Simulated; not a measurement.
# PrH3: density-of-states calculation

PrH3 (I4/mmm, 4 atoms in the cell), computed with DFT PBE, scalar-relativistic, plane waves, PAW, no spin polarisation.

The structure derives from a Materials Project entry. It belongs to a series of runs on one base structure; here: no spin, no U: the state that is screened. Figures and captions count atoms from 1; the log counts them from 0 in places.

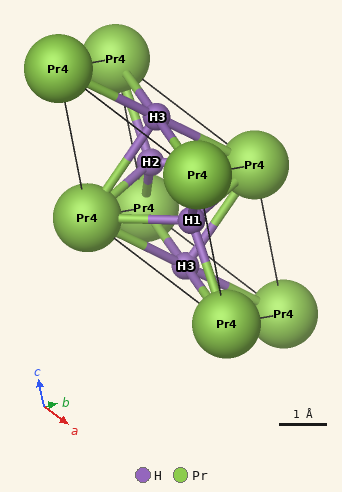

The structure as given in the input (ball-and-stick view of the cell of the calculation, seen at an oblique angle; atoms are numbered from 1 in the order of the input).

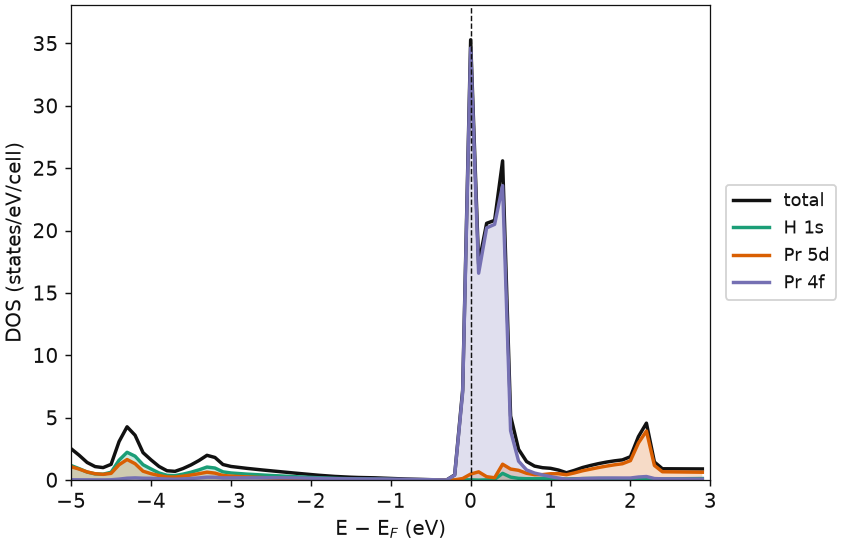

Density of states (projected on Löwdin-orthogonalised atomic shells), with energies from the Fermi level. There are states at the Fermi level: a metal at this level of theory.

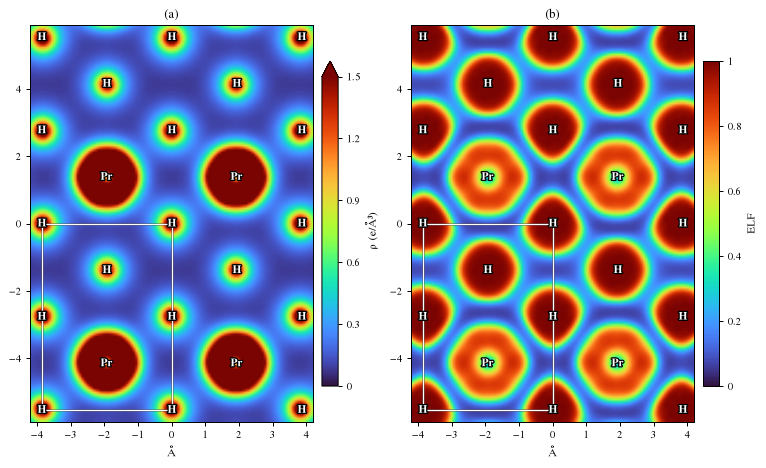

(a) valence pseudo-density; (b) electron localisation function on the (010) plane of the conventional cell. The section cuts through H and Pr sites. Pr–H (2.38 Å): the density is about 0.38 e/Å³ at the midpoint, with its minimum of 0.23 e/Å³ about 1.5 Å from Pr; the ELF climbs to about 1 towards the hydrogen. Away from the nuclei the density in this plane falls to 0.08 e/Å³ at its lowest. The strong features right at Pr lie inside the PAW spheres (semicore, d or f shells) and say nothing about bonding. In a PAW calculation such maps are meaningful between the atoms, not at the nuclei.

The input and output of the run follow.

### Input file
```yaml
crystal:
  lattice:
    - [-1.9306330037, 1.9306330037, 2.7678222261]
    - [1.9306330037, -1.9306330037, 2.7678222261]
    - [1.9306330037, 1.9306330037, -2.7678222261]
  atoms:
    - { symbol: H, position: [0.75, 0.25, 0.5] }
    - { symbol: H, position: [0.25, 0.75, 0.5] }
    - { symbol: H, position: [0.5, 0.5, 0.0] }
    - { symbol: Pr, position: [0.0, 0.0, 0.0] }
basis:
  ecutwfc: 420
  ecutrho_ratio: 4
kpoints:
  mp_grid: { grid: [4, 4, 4] }
hamiltonian:
  xc: pbe
scf:
  occupations: { method: gaussian, width: 0.05 }
  n_extra_bands: 21
output:
  forces: true
  stress: true
  eigenvalues: true
  populations: true
  hubbard: { sites: [{ species: Pr, l: f }] }
  dos: { projected: true, de: 0.02 }
  write_density: true
  write_potential: true
  elf: true
  volumetric_format: npy
```

Launched with:
```bash
dft run input.yaml --threads 4 --pin off --max-ram 6144MiB --backend cpu --events-out ev --progress --plain --runs-dir out
```

### What the program printed
```
Pr: projections on atomic orbitals take those of the free atom [Kr 4d10] 4f3 5s2 5p6 5d0 6s2, of charge +0.00 (hamiltonian.pseudopotentials.projection_atoms); the dataset's partial waves leave at most 1.4e-3 of an orbital's norm unspanned inside its sphere
scf.n_extra_bands = 21 over 8 filled bands (N_el = 16.0): the run solves 29 bands
Engine: dft, aarch64-unknown-linux-gnu
Pseudopotentials: kind: paw
Pseudopotential: H, paw, valence charge 1, recommended cutoff 420 eV (normal), H.paw
Pseudopotential: Pr, paw, valence charge 13, recommended cutoff 420 eV (normal), Pr.paw
Functional definition: PBE
  parameter kappa = 0.804
  parameter beta = 0.06672455060314922
  exchange = pbe_x(kappa = kappa, mu = beta*pi^2/3)
  correlation = pbe_c(beta = beta)
Crystal: 4 atoms, lattice volume = 41.267 Å³
Basis set: ecut = 420 eV, 837 PW (Γ), exchange–correlation on 54×54×54 points (8 copies of the dense FFT grid, shifted against one another)
Bands: 29, of which v1, the nominal top of the filled ones, is band 8 counted from 1 (7 counted from 0)
Symmetry: 16 space group operations
Space group: I4/mmm (ITA 139), of the structure as read, at distance tolerance 3.5e-5 Å
k-points: 13 of 64
Non-local potential: H, projectors of the file, l = 0: 2, l = 1: 1
Non-local potential: Pr, projectors of the file, l = 0: 3, l = 1: 2, l = 2: 2, l = 3: 3
PAW form: soft (Blöchl's): semilocal exchange-correlation on the pseudo side does not see the compensation charge
PAW one-centre angular grid: H, 110 points (default); XC on 64 Gauss nodes
PAW one-centre angular grid: Pr, 590 points (default); XC on 64 Gauss nodes
Initial density: superposition of atomic densities (neutral atoms: chi_scale 0, normalization atom), corrected by the library's trained network
Initial wavefunctions: pseudopotential atomic-orbital guess
Functional: x = pbe(κ = 0.804, μ = 0.2195149727645171), c = pbe(β = 0.06672455060314922)
SCF iter   1: F=—  HF=-6983.386933 eV  |F-HF|=—  |Δ(HF+E_count)|=         —  Δρ=1.53e-2  dr2=5.98e-2  ethr=1.77e-3  ⟨swp⟩=5.5  Hψ=1730  notcnv=0  defer=41
preconditioner: auto → Kerker (q_TF=auto, 2.330 Å⁻¹)  [metal: Δε(μ)=0.016 eV  Ē_g=18.291 eV  σ=0.050 eV  W_gap=0.18  n_scr=14 (ndim 8)  ℏωp=21.6 eV  f_vac=0.000  D(μ)=35.10/eV (n_scr^D=1362)]
SCF iter   2: F=—  HF=-6983.404075 eV  |F-HF|=—  |Δ(HF+E_count)|=   1.71e-2  Δρ=1.01e-2  dr2=1.95e-2  ethr=3.74e-4  ⟨swp⟩=2.0  Hψ=606  notcnv=0  defer=92
SCF iter   3: F=—  HF=-6983.416008 eV  |F-HF|=—  |Δ(HF+E_count)|=   1.19e-2  Δρ=1.76e-3  dr2=3.19e-4  ethr=1.22e-4  ⟨swp⟩=2.8  Hψ=489  notcnv=0  defer=99
SCF iter   4: F=—  HF=-6983.416481 eV  |F-HF|=—  |Δ(HF+E_count)|=   4.73e-4  Δρ=2.84e-3  dr2=9.00e-4  ethr=1.99e-6  ⟨swp⟩=1.8  Hψ=329  notcnv=0  defer=98
SCF iter   5: F=—  HF=-6983.416222 eV  |F-HF|=—  |Δ(HF+E_count)|=   2.59e-4  Δρ=1.02e-3  dr2=1.61e-4  ethr=1.99e-6  ⟨swp⟩=1.0  Hψ=264  notcnv=0  defer=98
SCF iter   6: F=—  HF=-6983.416190 eV  |F-HF|=—  |Δ(HF+E_count)|=   3.18e-5  Δρ=2.93e-4  dr2=2.73e-5  ethr=1.01e-6  ⟨swp⟩=1.0  Hψ=264  notcnv=0  defer=98
SCF iter   7: F=—  HF=-6983.416190 eV  |F-HF|=—  |Δ(HF+E_count)|=   6.75e-8  Δρ=8.10e-5  dr2=1.89e-6  ethr=1.71e-7  ⟨swp⟩=1.9  Hψ=304  notcnv=0  defer=98
SCF iter   8: F=-6983.416190 eV  HF=-6983.416190 eV  |F-HF|=1.15e-8  |Δ(HF+E_count)|=   3.83e-7  Δρ=1.33e-5  dr2=4.75e-8  ethr=6.25e-10  ⟨swp⟩=11.3  Hψ=2268  notcnv=0
SCF 1 converged in 8 iterations: F = -6983.416190 eV  dr2 = 4.75e-8
  greatest PAW one-centre occupation: 0.984 electrons in one spin orbital (limit 2), on the Pr atom at site 3 (counted from 0), in its partial waves of l = 0
SCF converged after 8 iterations
Free energy (F): -6983.416190 eV
Harris-Foulkes:  -6983.416190 eV  (|F-HF|=1.15e-8)
Internal energy: -6983.375955 eV  (E = F + TS)
E sigma→0 (E₀):  -6983.396073 eV
Entropy (-TS):   -0.040235 eV (-10.059 meV/atom)
Fermi energy:    10.825511 eV
--- Per-component energies (eV) ---
  E_band       = -32.498105
  E_kinetic    = 383.683698
  E_local      = -607.085756  (includes V_loc(G=0)·N_el)
  E_nonlocal   = 64.542257
  E_hartree    = 204.142573
  E_xc         = -251.242890
  E_vxc        = -281.088590  (∫ρ·V_xc dr)
  E_paw        = -5643.384594  (= ΣΔE_a)
  E_vpaw       = -0.829549  (= ΣTr[D̂ρ^β])
  E_aug_tail   = -0.003611  (compensation charges beyond the density's cutoff)
  E_ewald      = -1134.027632
  E_smearing   = -0.040235  (= −TS)
  E_closure    = 0.000000  (closes the sum)
  Σ components = -6983.416190   (vs F -6983.416190, Δ=0.00e0)
--- Forces (eV/Å), atoms counted from 1 ---
  atom   1  H      0.00000000     0.00000000     0.00000000
  atom   2  H      0.00000000     0.00000000     0.00000000
  atom   3  H      0.00000000     0.00000000     0.00000000
  atom   4  Pr     0.00000000     0.00000000     0.00000000
  max |Σ_I F_I| component: 1.60e-30 eV/Å
--- Stress (GPa, compression-positive) ---
       -5.223141      -0.000000       0.000000
       -0.000000      -5.223141       0.000000
        0.000000       0.000000      -5.583241
  P = ⅓ Tr σ = -5.3432 GPa (-53.432 kbar)
--- Band table (eV; the first three rows and the last of 13) ---
  k-point 0: bands = ["-25.2510", "-6.9141", "-6.9088", "-6.9088", "2.8270", "8.1803", "10.8412", "10.8581", "10.8581", "11.1016", "11.1057", "11.1057", "11.6675", "11.7538", "11.7589", "11.7589", "12.5795", "14.1331", "14.2781", "20.4605", "20.6799", "20.6799", "27.6287", "30.1123", "30.1123", "30.3174", "30.4428", "30.6177", "30.6177"]
  k-point 1: bands = ["-25.1890", "-7.4165", "-7.0666", "-7.0599", "4.4884", "6.6153", "8.8722", "10.8647", "10.8772", "10.9636", "10.9774", "10.9796", "11.2578", "11.5040", "13.1169", "13.1174", "14.4885", "14.9746", "16.4197", "21.1870", "21.3385", "22.3872", "24.5864", "24.9051", "26.8850", "29.3602", "29.8267", "30.4354", "35.1442"]
  k-point 2: bands = ["-25.1266", "-7.8181", "-7.2190", "-7.2012", "5.6582", "5.7473", "7.8075", "10.8296", "10.8397", "10.8569", "11.0680", "11.0712", "11.1941", "11.3235", "15.8193", "15.9788", "16.1375", "16.9654", "17.3149", "17.4354", "19.3933", "20.1781", "23.8753", "26.9728", "29.2636", "29.4388", "29.7979", "29.8706", "30.1863"]
  k-point 12: bands = ["-25.1313", "-7.8244", "-7.1905", "-7.1905", "5.7365", "5.7466", "7.7354", "10.8390", "10.8390", "10.8665", "11.0634", "11.0634", "11.1849", "11.3038", "15.8476", "16.0616", "16.0616", "16.9568", "17.4748", "17.4748", "19.2789", "19.9587", "23.8874", "27.1068", "29.2305", "29.2305", "29.5763", "29.5763", "29.8043"]
--- Löwdin populations: 4 sites ---
  site symbol       q [e]
     0      H      1.0628
     1      H      1.0628
     2      H      1.0290
     3     Pr     12.8270
  spilling = 0.001156 (of n_electrons = 16.000000)
--- Occupation matrices: 1 shell (Löwdin-built; ε = 2.00e-2, provisional) ---
  Pr3 f_4F: site group D4h (4/mmm)
  Pr3 f_4F -      Tr n = 1.2558  λ = 0.070 0.081 0.081 0.083 0.313 0.313 0.315  [4× z3 0.25 (T1u 0.75) Eu(0.50) | 3× xyz 0.33 (T2u 1.00) Eu(0.67)]
  Tr n, λ and their labels are of the run-group-symmetrised matrices; stabiliser: 32 of 32 elements of G0×{1,Θ} (closed), max defect 7.0e-16 at τ = 4.2e-3
```

### File populations.tsv
```
# site	symbol	l	j	q
# orbitals = lowdin
# n_electrons = 16.000000
# spilling = 0.001156
# projection_atom_Pr: [Kr 4d10] 4f3 5s2 5p6 5d0 6s2
0	H	0_1S	-	1.062751
1	H	0_1S	-	1.062751
2	H	0_1S	-	1.029024
3	Pr	0_5S	-	1.941491
3	Pr	0_6S	-	0.329587
3	Pr	1_5P	-	5.980437
3	Pr	2_5D	-	2.063912
3	Pr	3_4F	-	2.511545
```

### Results in brief

| quantity | value |
| --- | --- |
| outcome | converged |
| space group (tolerance 0.01 Å) | I4/mmm (139) |
| electrons treated | 16 |
| free energy | −6983.4162 eV |
| Fermi energy | 10.826 eV |
| gap on the k-point mesh | none (metallic) |
| pressure | −5.34 GPa |
| largest force (length of the vector) | under 0.001 eV/Å |
| hardware | 4 threads of Arm Neoverse N1, 24 GiB of memory available, shared host |
| wall time | 0.93 s (CPU time 2.5 s) |
| peak memory | 0.31 GiB |

The f shell of Pr is treated without spin polarisation, U or localised f states, so volume, moduli and energies can differ much from those of the real material. The k-point mesh is coarse for a cell of this size, so the results may not be converged.
